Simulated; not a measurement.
**TiAl3: scans of the energy surface**

This session takes TiAl3 and sets out to strain the cell along the Voigt pattern (0, 1, 0, 0, 0, 0) and follow a trigonal deformation at fixed volume.

Computed with an electronic-structure code (DFT r2SCAN, scalar-relativistic, plane waves, PAW, unless a step's input says otherwise).

1 further run of the same task is left out (set aside as unsound or not needed). Runs told in other sessions of the task aren't counted.

### 1 Starting point

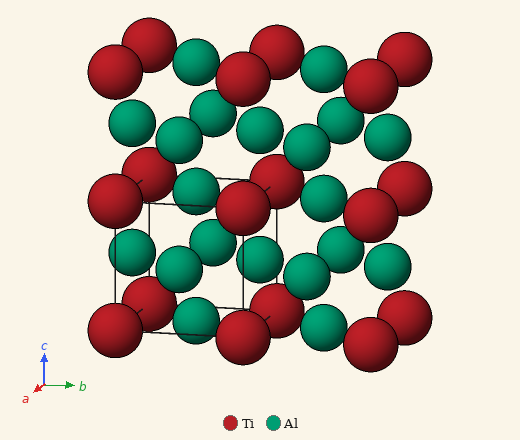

Start, viewed slightly off an axis; titanium red, aluminium teal. 1×2×2 cells are drawn. Atoms on the faces are drawn again on the opposite ones.

As a file:

```
Ti Al
1.0
     3.95567    0.00000    0.00000
     0.00000    3.95567    0.00000
     0.00000    0.00000    3.95567
Ti Al
1 3
Direct
  0.00000 0.00000 0.00000
  0.50000 0.50000 0.00000
  0.50000 0.00000 0.50000
  0.00000 0.50000 0.50000
```

It goes back to an entry of the Materials Project, which need not be the stable form.

It is the result of an earlier relaxation at this level (volume 15.47 Å³/atom; gap on the mesh: none (metal)).

### 2 The reference cell

Reference values: F = -4127.2630 eV; pressure 0.04 GPa; largest force 0.000 eV/Å; gap on the mesh none (metal). It was computed beforehand with the settings of the runs below.

### 3 Next: energy and stress against strain

The cell is strained by ε times the Voigt pattern (0, 1, 0, 0, 0, 0) (xx, yy, zz, yz, xz, xy; engineering shear), with fractional coordinates fixed (clamped ions). The stress on the pattern is the sum of the stress components weighted by it, tension positive.

### 4 Point ε = -0.1500

Contents of input.yaml:

```yaml
crystal:
  lattice:
    - [3.95567125, 0.0, 0.0]
    - [0.0, 3.3623205625, 0.0]
    - [0.0, 0.0, 3.95567125]
  atoms:
    - { symbol: Ti, position: [0.0, 0.0, 0.0] }
    - { symbol: Al, position: [0.5, 0.5, 0.0] }
    - { symbol: Al, position: [0.5, 0.0, 0.5] }
    - { symbol: Al, position: [0.0, 0.5, 0.5] }
basis:
  ecutwfc: 500
kpoints:
  mp_grid: { grid: [12, 12, 12] }
hamiltonian:
  xc: r2scan
scf:
  occupations: { method: gaussian, width: 0.15 }
output:
  forces: true
  stress: true
  eigenvalues: true
  write_density: true
  write_potential: true
  elf: true
  volumetric_format: npy
```

Started as:

```console
$ dft run input.yaml --threads 1 --pin off --max-ram 2560MiB --backend cpu --events-out ev --progress --plain --runs-dir out
```

The log of the run (excerpt; [...] marks lines left out):

```text
Warning: RAYON_NUM_THREADS=1 ignored (pool sized by the plan → 1); use --threads N
[...]
Pseudopotentials: kind: paw
Pseudopotential: Ti, paw, valence charge 12, recommended cutoff 500 eV (meta_gga), Ti.paw
Pseudopotential: Al, paw, valence charge 3, recommended cutoff 500 eV (meta_gga), Al.paw
Functional definition: r2SCAN
[...]
Crystal: 4 atoms, lattice volume = 52.611 Å³
Basis set: ecut = 500 eV, 1349 PW (Γ), exchange–correlation on 120×100×120 points (64 copies of the dense FFT grid, shifted against one another)
Bands: 15, of which v1, the nominal top of the filled ones, is band 11 counted from 1 (10 counted from 0)
Symmetry: 16 space group operations
Space group: P4/mmm (ITA 123), of the structure as read, at distance tolerance 3.7e-5 Å
k-points: 196 of 1728
[...]
SCF iter   1: F=—  HF=-4126.062583 eV  |F-HF|=—  |Δ(HF+E_count)|=         —  Δρ=1.23e-2  dr2=8.17e-2  dr2_τ=5.23e-2  ethr=1.77e-3  ⟨swp⟩=5.4  Hψ=17204  notcnv=0
[...]
SCF iter   7: F=-4126.128026 eV  HF=-4126.128026 eV  |F-HF|=5.24e-9  |Δ(HF+E_count)|=   4.77e-8  Δρ=3.66e-6  dr2=7.82e-9  dr2_τ=3.56e-10  ethr=4.76e-10  ⟨swp⟩=7.9  Hψ=16311  notcnv=0
[...]
SCF converged after 7 iterations
Free energy (F): -4126.128026 eV
[...]
E sigma→0 (E₀):  -4126.117046 eV
Entropy (-TS):   -0.021961 eV (-5.490 meV/atom)
Fermi energy:    12.486755 eV
[...]
--- Forces (eV/Å), atoms counted from 1 ---
  atom   1  Ti     0.00000000     0.00000000     0.00000000
  atom   2  Al     0.00000000     0.00000000    -0.00000000
  atom   3  Al     0.00000000     0.00000000     0.00000000
  atom   4  Al     0.00000000     0.00000000    -0.00000000
[...]
--- Stress (GPa, compression-positive) ---
       19.683210       0.000000       0.000000
        0.000000      42.228001       0.000000
        0.000000       0.000000      19.683210
  P = ⅓ Tr σ = 27.1981 GPa (271.981 kbar)
--- Band table (eV; the first three rows and the last of 196) ---
  k-point 0: bands = ["-46.3231", "-21.6735", "-21.6735", "-21.5347", "0.1179", "8.2091", "9.1827", "9.1827", "9.5904", "12.2831", "12.5388", "13.0329", "13.1152", "13.1152", "17.9122"]
[...]
```

Wall time 45 s (1 thread of Intel Xeon at 2.50GHz (Skylake/Cascade Lake), shared host); peak memory 0.56 GiB.

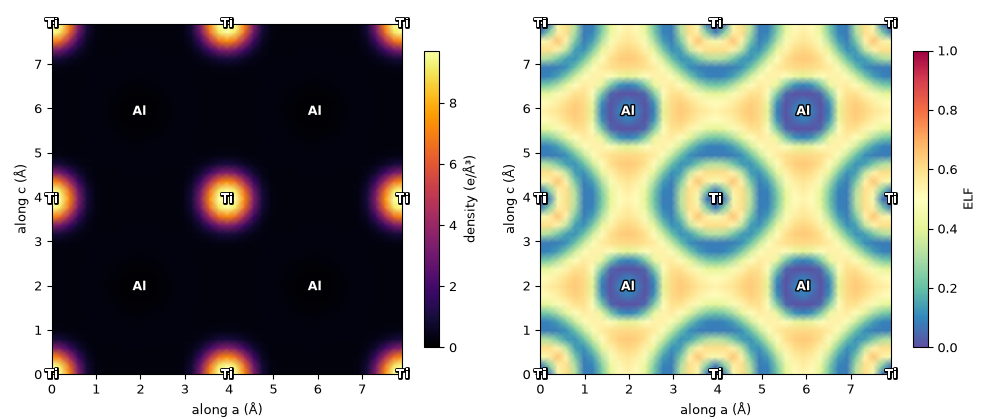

Density (left) and ELF (right) in a lattice plane of the grid's cell (edges 3.96 and 3.96 Å, at 0.000 of the third edge), which holds Ti and Al. Only atoms in the plane are labelled. Both are smooth fields of the valence electrons: close to the nuclei they are not physical.

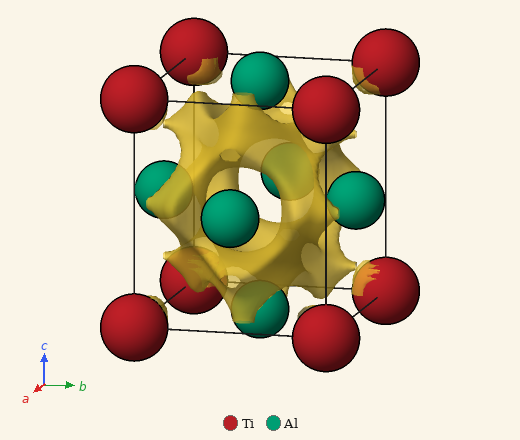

Surface of ELF = 0.64, drawn in one cell.

Outside the cores ELF peaks at 0.70 on the Al–Al line, 1.4 Å from Al.

### 5 ε = 0.1125

input.yaml, as its differences from that of step 4:

```diff
@@ -3,3 +3,3 @@
     - [3.95567125, 0.0, 0.0]
-    - [0.0, 3.3623205625, 0.0]
+    - [0.0, 4.4006842656, 0.0]
     - [0.0, 0.0, 3.95567125]
```

Started as:

```console
$ dft run input.yaml --threads 1 --pin off --max-ram 2560MiB --backend cpu --events-out ev --progress --plain --runs-dir out
```

The log of the run (excerpt; [...] marks lines left out):

```text
Warning: RAYON_NUM_THREADS=1 ignored (pool sized by the plan → 1); use --threads N
[...]
[... 4 set-up lines as earlier in the session ...]
[...]
Crystal: 4 atoms, lattice volume = 68.859 Å³
Basis set: ecut = 500 eV, 1705 PW (Γ), exchange–correlation on 120×144×120 points (64 copies of the dense FFT grid, shifted against one another)
Bands: 15, of which v1, the nominal top of the filled ones, is band 11 counted from 1 (10 counted from 0)
[... 1 set-up line as earlier in the session ...]
Space group: P4/mmm (ITA 123), of the structure as read, at distance tolerance 4.1e-5 Å
k-points: 196 of 1728
[...]
SCF converged after 7 iterations
Free energy (F): -4126.876540 eV
[...]
E sigma→0 (E₀):  -4126.863784 eV
Entropy (-TS):   -0.025513 eV (-6.378 meV/atom)
Fermi energy:    9.134778 eV
[...]
--- Forces (eV/Å), atoms counted from 1 ---
  atom   1  Ti    -0.00000000     0.00000000     0.00000000
  atom   2  Al     0.00000000     0.00000000     0.00000000
  atom   3  Al     0.00000000     0.00000000     0.00000000
  atom   4  Al     0.00000000     0.00000000     0.00000000
[...]
--- Stress (GPa, compression-positive) ---
       -5.966548       0.000000       0.000000
        0.000000     -15.401172       0.000000
        0.000000       0.000000      -5.966548
  P = ⅓ Tr σ = -9.1114 GPa (-91.114 kbar)
--- Band table (eV; the first three rows and the last of 196) ---
  k-point 0: bands = ["-50.4186", "-25.7023", "-25.6014", "-25.6014", "-1.5924", "5.6334", "6.0283", "6.7803", "7.5394", "7.5394", "9.3659", "9.3659", "9.4764", "10.0062", "12.8495"]
[...]
```

Wall time 63 s (1 thread of Intel Xeon at 2.50GHz (Skylake/Cascade Lake), shared host); peak memory 0.65 GiB.

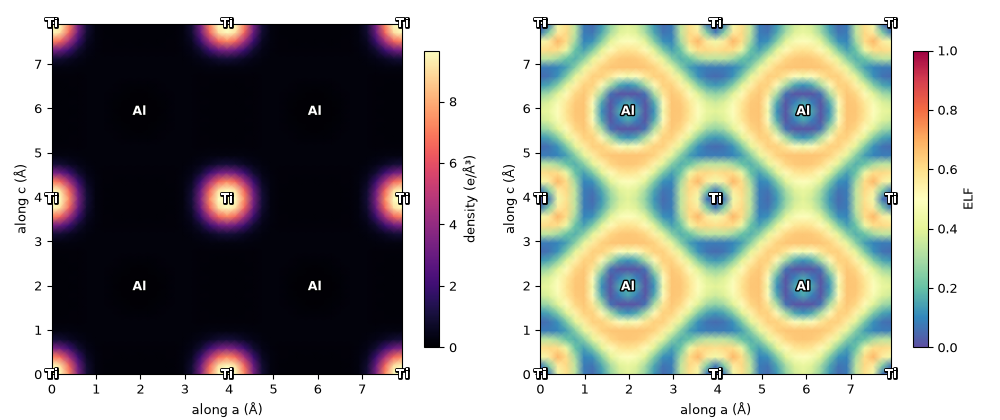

Density (left) and ELF (right) in a lattice plane of the grid's cell (edges 3.96 and 3.96 Å, at 0.000 of the third edge), which holds Ti and Al. Only atoms in the plane are labelled. Both are smooth fields of the valence electrons: close to the nuclei they are not physical.

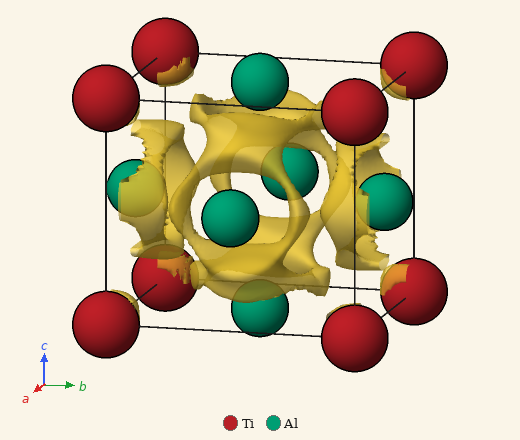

Surface of ELF = 0.65, drawn in one cell.

Outside the cores ELF peaks at 0.71 on the Al–Al line, 1.3 Å from Al.

### 6 At ε = -0.0750

input.yaml, as its differences from that of step 5:

```diff
@@ -3,3 +3,3 @@
     - [3.95567125, 0.0, 0.0]
-    - [0.0, 4.4006842656, 0.0]
+    - [0.0, 3.6589959062, 0.0]
     - [0.0, 0.0, 3.95567125]
@@ -22,5 +22 @@
   eigenvalues: true
-  write_density: true
-  write_potential: true
-  elf: true
-  volumetric_format: npy
```

Started as:

```console
$ dft run input.yaml --threads 1 --pin off --max-ram 2560MiB --backend cpu --events-out ev --progress --plain --runs-dir out
```

The log of the run (excerpt; [...] marks lines left out):

```text
Warning: RAYON_NUM_THREADS=1 ignored (pool sized by the plan → 1); use --threads N
[...]
[... 4 set-up lines as earlier in the session ...]
[...]
Crystal: 4 atoms, lattice volume = 57.254 Å³
Basis set: ecut = 500 eV, 1453 PW (Γ), exchange–correlation on 120×108×120 points (64 copies of the dense FFT grid, shifted against one another)
Bands: 15, of which v1, the nominal top of the filled ones, is band 11 counted from 1 (10 counted from 0)
[... 1 set-up line as earlier in the session ...]
Space group: P4/mmm (ITA 123), of the structure as read, at distance tolerance 3.9e-5 Å
k-points: 196 of 1728
[...]
SCF converged after 7 iterations
Free energy (F): -4127.006527 eV
[...]
E sigma→0 (E₀):  -4126.995100 eV
Entropy (-TS):   -0.022853 eV (-5.713 meV/atom)
Fermi energy:    11.463089 eV
[...]
--- Forces (eV/Å), atoms counted from 1 ---
  atom   1  Ti     0.00000000     0.00000000     0.00000000
  atom   2  Al     0.00000000     0.00000000    -0.00000000
  atom   3  Al     0.00000000     0.00000000     0.00000000
  atom   4  Al     0.00000000     0.00000000     0.00000000
[...]
--- Stress (GPa, compression-positive) ---
        6.971511       0.000000       0.000000
        0.000000      18.833308       0.000000
        0.000000       0.000000       6.971511
  P = ⅓ Tr σ = 10.9254 GPa (109.254 kbar)
--- Band table (eV; the first three rows and the last of 196) ---
  k-point 0: bands = ["-47.6652", "-22.9623", "-22.9623", "-22.9023", "-0.4739", "7.7277", "8.4379", "8.6147", "8.6147", "10.0467", "11.4558", "11.7400", "11.7400", "12.0727", "16.4399"]
[...]
```

Wall time 42 s (1 thread of Intel Xeon at 2.50GHz (Skylake/Cascade Lake), shared host); peak memory 0.59 GiB.

### 7 All points together

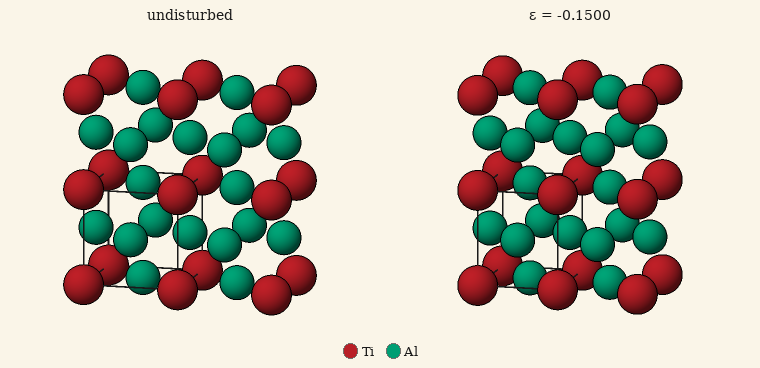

The undisturbed cell and the costliest point of the scan, at one scale, with neighbouring cells.

The scan, with free energies counted from the undisturbed cell:

```csv
ε,ΔE (meV/atom),stress on the pattern (GPa),pressure (GPa)
-0.1500,283.8,-42.23,27.2
-0.0750,64.1,-18.83,10.9
0.0000,0.0,-0.04,0.0
0.1125,96.6,15.40,-9.1
```

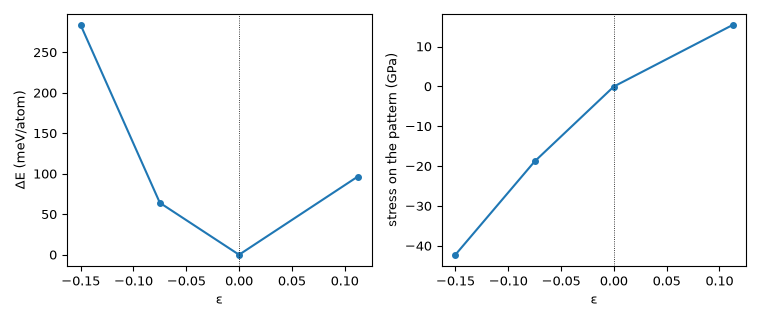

ΔE and stress on the pattern along the scan.

(Continued in part 2 of 2.)
